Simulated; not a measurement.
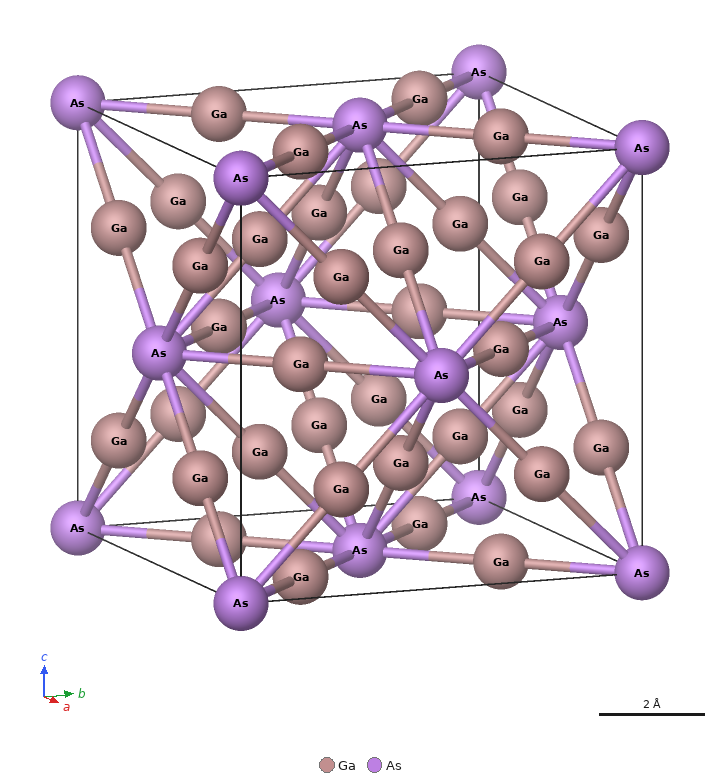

Fig. 1: The structure as given in the input (ball-and-stick view of the cell 4 times as large as that of the calculation, set on its symmetry axes, seen slightly off an axis). An atom can appear more than once, as a periodic image.

Ga6As: single-point calculation

Ga6As (Fm-3m, 7 atoms in the cell), computed with DFT, PBE, plane waves, PAW, no spin polarisation.

The structure was made by a generator, so it may or may not be a known phase.

The program's output
```
scf.n_extra_bands = 2 over 47 filled bands (N_el = 93.0): the run solves 49 bands
Engine: dft, x86_64-unknown-linux-gnu
Pseudopotentials: kind: paw
Pseudopotential: Ga, paw, valence charge 13, recommended cutoff 420 eV (normal), Ga.paw
Pseudopotential: As, paw, valence charge 15, recommended cutoff 420 eV (normal), As.paw
Functional definition: PBE
  parameter kappa = 0.804
  parameter beta = 0.06672455060314922
  exchange = pbe_x(kappa = kappa, mu = beta*pi^2/3)
  correlation = pbe_c(beta = beta)
Crystal: 7 atoms, lattice volume = 144.111 Å³
Basis set: ecut = 420 eV, 2741 PW (Γ), exchange–correlation on 80×80×80 points (8 copies of the dense FFT grid, shifted against one another)
Bands: 49, of which v1, the nominal top of the filled ones, is band 47 counted from 1 (46 counted from 0)
Symmetry: 48 space group operations
Space group: Fm-3m (ITA 225), of the structure as read, at distance tolerance 5.2e-5 Å
k-points: 29 of 512
Non-local potential: Ga, projectors of the file, l = 0: 2, l = 1: 2, l = 2: 3, l = 3: 1
Non-local potential: As, projectors of the file, l = 0: 2, l = 1: 2, l = 2: 3, l = 3: 1
PAW form: soft (Blöchl's): semilocal exchange-correlation on the pseudo side does not see the compensation charge
PAW one-centre angular grid: Ga, 590 points (default); XC on 64 Gauss nodes
PAW one-centre angular grid: As, 590 points (default); XC on 64 Gauss nodes
Initial density: superposition of atomic densities (neutral atoms: chi_scale 0, normalization atom), corrected by the library's trained network
Initial wavefunctions: pseudopotential atomic-orbital guess
Functional: x = pbe(κ = 0.804, μ = 0.2195149727645171), c = pbe(β = 0.06672455060314922)
SCF iter   1: F=—  HF=-27553.597722 eV  |F-HF|=—  |Δ(HF+E_count)|=         —  Δρ=2.06e-3  dr2=1.54e-2  ethr=1.77e-3  ⟨swp⟩=5.2  Hψ=5066  notcnv=0
preconditioner: auto → LDOS  [metal: Δε(μ)=0.031 eV  Ē_g=12.883 eV  σ=0.100 eV  W_gap=0.17  n_scr=50 (ndim 8)  ℏωp=28.2 eV  f_vac=0.031  D(μ)=3.02/eV (n_scr^D=14)  β→1.0]
SCF iter   2: F=—  HF=-27553.592208 eV  |F-HF|=—  |Δ(HF+E_count)|=   5.51e-3  Δρ=1.15e-3  dr2=1.26e-3  ethr=1.65e-5  ⟨swp⟩=2.0  Hψ=3035  notcnv=0
SCF iter   3: F=—  HF=-27553.591621 eV  |F-HF|=—  |Δ(HF+E_count)|=   5.87e-4  Δρ=7.12e-4  dr2=3.98e-4  ethr=1.35e-6  ⟨swp⟩=2.0  Hψ=2781  notcnv=0
SCF iter   4: F=—  HF=-27553.591158 eV  |F-HF|=—  |Δ(HF+E_count)|=   4.63e-4  Δρ=1.14e-4  dr2=1.16e-5  ethr=4.28e-7  ⟨swp⟩=2.0  Hψ=2622  notcnv=0
SCF iter   5: F=—  HF=-27553.591150 eV  |F-HF|=—  |Δ(HF+E_count)|=   8.17e-6  Δρ=3.15e-5  dr2=1.14e-6  ethr=1.24e-8  ⟨swp⟩=2.0  Hψ=2779  notcnv=0
SCF iter   6: F=-27553.591149 eV  HF=-27553.591149 eV  |F-HF|=6.43e-8  |Δ(HF+E_count)|=   8.33e-7  Δρ=8.99e-6  dr2=6.36e-8  ethr=1.08e-10  ⟨swp⟩=3.4  Hψ=7030  notcnv=0
SCF 1 converged in 6 iterations: F = -27553.591149 eV  dr2 = 6.36e-8
  greatest PAW one-centre occupation: 0.999 electrons in one spin orbital (limit 2), on the As atom at site 6 (counted from 0), in its partial waves of l = 2
```

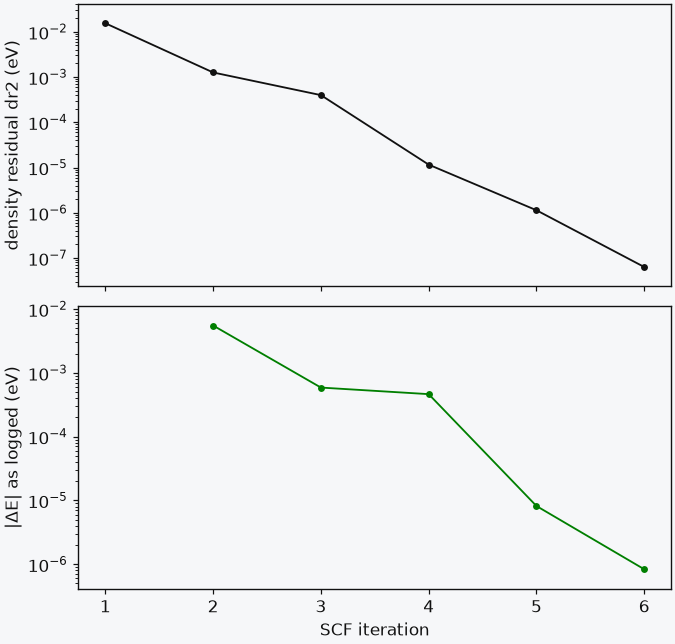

Fig. 2: Convergence of the self-consistent field: density residual dr2 and size of the energy change against the SCF iteration. The residual falls at every step.

```
SCF converged after 6 iterations
Free energy (F): -27553.591149 eV
Harris-Foulkes:  -27553.591149 eV  (|F-HF|=6.43e-8)
Internal energy: -27553.576155 eV  (E = F + TS)
E sigma→0 (E₀):  -27553.583652 eV
Entropy (-TS):   -0.014994 eV (-2.142 meV/atom)
Fermi energy:    8.971880 eV
--- Per-component energies (eV) ---
  E_band       = -525.841602
  E_kinetic    = 788.518544
  E_local      = -13187.811000  (includes V_loc(G=0)·N_el)
  E_nonlocal   = 1861.976380
  E_hartree    = 6318.901582
  E_xc         = -494.694443
  E_vxc        = -426.720984  (∫ρ·V_xc dr)
  E_paw        = -13746.943585  (= ΣΔE_a)
  E_vpaw       = -2199.578063  (= ΣTr[D̂ρ^β])
  E_aug_tail   = -0.000599  (compensation charges beyond the density's cutoff)
  E_ewald      = -9093.523036
  E_smearing   = -0.014994  (= −TS)
  E_closure    = -0.000000  (closes the sum)
  Σ components = -27553.591149   (vs F -27553.591149, Δ=0.00e0)
--- Forces (eV/Å), atoms counted from 1 ---
  atom   1  Ga     0.00000000    -0.00000000     0.00000000
  atom   2  Ga     0.00000000    -0.00000000    -0.00000000
  atom   3  Ga     0.00000000    -0.00000000     0.00000000
  atom   4  Ga     0.00000000    -0.00000000    -0.00000000
  atom   5  Ga     0.00000000    -0.00000000     0.00000000
  atom   6  Ga     0.00000000    -0.00000000     0.00000000
  atom   7  As    -0.00000000     0.00000000     0.00000000
  max |Σ_I F_I| component: 1.98e-28 eV/Å
--- Stress (GPa, compression-positive) ---
       -0.008152      -0.000000       0.000000
       -0.000000      -0.008152      -0.000000
       -0.000000       0.000000      -0.008152
  P = ⅓ Tr σ = -0.0082 GPa (-0.082 kbar)
--- Band table (eV; the first three rows and the last of 29) ---
  k-point 0: bands = ["-26.8559", "-26.8559", "-26.8559", "-26.8544", "-26.8544", "-6.1545", "-6.0955", "-6.0955", "-6.0955", "-6.0577", "-6.0247", "-6.0247", "-6.0247", "-5.9998", "-5.9998", "-5.9815", "-5.9815", "-5.9815", "-5.8721", "-5.8721", "-5.8721", "-5.8385", "-5.8385", "-5.8318", "-5.8318", "-5.8318", "-5.7911", "-5.7911", "-5.7506", "-5.7377", "-5.7377", "-5.7377", "-5.7036", "-5.7036", "-5.7036", "-3.2067", "1.4709", "4.0830", "4.0830", "4.0830", "4.3128", "4.3128", "4.3128", "4.8535", "6.8755", "6.8755", "7.4666", "7.4666", "7.4666"]
  k-point 1: bands = ["-26.8559", "-26.8559", "-26.8559", "-26.8544", "-26.8544", "-6.1431", "-6.0915", "-6.0876", "-6.0876", "-6.0499", "-6.0261", "-6.0162", "-6.0162", "-5.9953", "-5.9953", "-5.9814", "-5.9814", "-5.9724", "-5.8788", "-5.8711", "-5.8711", "-5.8412", "-5.8410", "-5.8410", "-5.8304", "-5.8304", "-5.7940", "-5.7940", "-5.7563", "-5.7480", "-5.7480", "-5.7373", "-5.7130", "-5.7130", "-5.7082", "-3.1478", "1.2766", "3.0975", "3.7760", "3.7760", "4.6515", "4.6515", "4.8148", "5.8300", "6.3984", "6.3984", "7.4503", "8.2937", "8.2937"]
  k-point 2: bands = ["-26.8559", "-26.8559", "-26.8559", "-26.8544", "-26.8544", "-6.1131", "-6.0803", "-6.0665", "-6.0665", "-6.0344", "-6.0221", "-6.0013", "-6.0013", "-5.9815", "-5.9815", "-5.9733", "-5.9733", "-5.9462", "-5.8999", "-5.8682", "-5.8682", "-5.8672", "-5.8482", "-5.8482", "-5.8264", "-5.8264", "-5.8028", "-5.8028", "-5.7769", "-5.7749", "-5.7749", "-5.7387", "-5.7387", "-5.7360", "-5.7168", "-2.9861", "0.7828", "2.3165", "3.5064", "3.5064", "4.7486", "4.7486", "5.4661", "6.4232", "6.4232", "6.8341", "7.9893", "9.5357", "9.5357"]
  k-point 28: bands = ["-26.8558", "-26.8558", "-26.8558", "-26.8544", "-26.8544", "-6.0400", "-6.0258", "-5.9999", "-5.9999", "-5.9846", "-5.9840", "-5.9617", "-5.9617", "-5.9402", "-5.9402", "-5.9281", "-5.9121", "-5.9064", "-5.9052", "-5.9052", "-5.8966", "-5.8959", "-5.8959", "-5.8811", "-5.8702", "-5.8444", "-5.8444", "-5.8352", "-5.8281", "-5.8281", "-5.8259", "-5.7975", "-5.7975", "-5.7605", "-5.7510", "-2.4840", "0.5475", "0.5475", "1.8126", "4.0145", "4.8556", "4.8556", "6.2703", "8.2843", "8.2843", "9.1689", "9.2529", "9.7674", "10.5971"]
```

This output came from the following input.

The input
```yaml
crystal:
  lattice:
    - [0.0, 4.1612316496, 4.1612316496]
    - [4.1612316496, 0.0, 4.1612316496]
    - [4.1612316496, 4.1612316496, 0.0]
  atoms:
    - { symbol: Ga, position: [0.5, 0.5, 0.0] }
    - { symbol: Ga, position: [0.5, 0.0, 0.5] }
    - { symbol: Ga, position: [0.0, 0.0, 0.5] }
    - { symbol: Ga, position: [0.0, 0.5, 0.0] }
    - { symbol: Ga, position: [0.0, 0.5, 0.5] }
    - { symbol: Ga, position: [0.5, 0.0, 0.0] }
    - { symbol: As, position: [0.0, 0.0, 0.0] }
basis:
  ecutwfc: 420
kpoints:
  mp_grid: { grid: [8, 8, 8] }
hamiltonian:
  xc: pbe
scf:
  occupations: { method: gaussian, width: 0.1 }
  n_extra_bands: 2
  lower_state_search: standard
output:
  forces: true
  eigenvalues: true
  stress: true
```

Run as:
```bash
dft run input.yaml --threads 1 --pin off --max-ram 2560MiB --backend cpu --events-out ev --progress --plain --runs-dir out
```

Key numbers

- outcome: converged
- space group (tolerance 0.01 Å): Fm-3m (225)
- electrons treated: 93
- free energy: −27553.5911 eV
- Fermi energy: 8.972 eV
- gap on the k-point mesh: none (metallic)
- pressure: −0.01 GPa
- largest force (length of the vector): under 0.001 eV/Å
- hardware: 1 thread of Intel Xeon @ 2.90GHz (Ice Lake), 16 GiB of memory available, shared host
- wall time: 9.6 s
- peak memory: 0.51 GiB

Notes

Settings chosen away from the usual ones: scf.n_extra_bands set to 2; scf.lower_state_search set to standard.
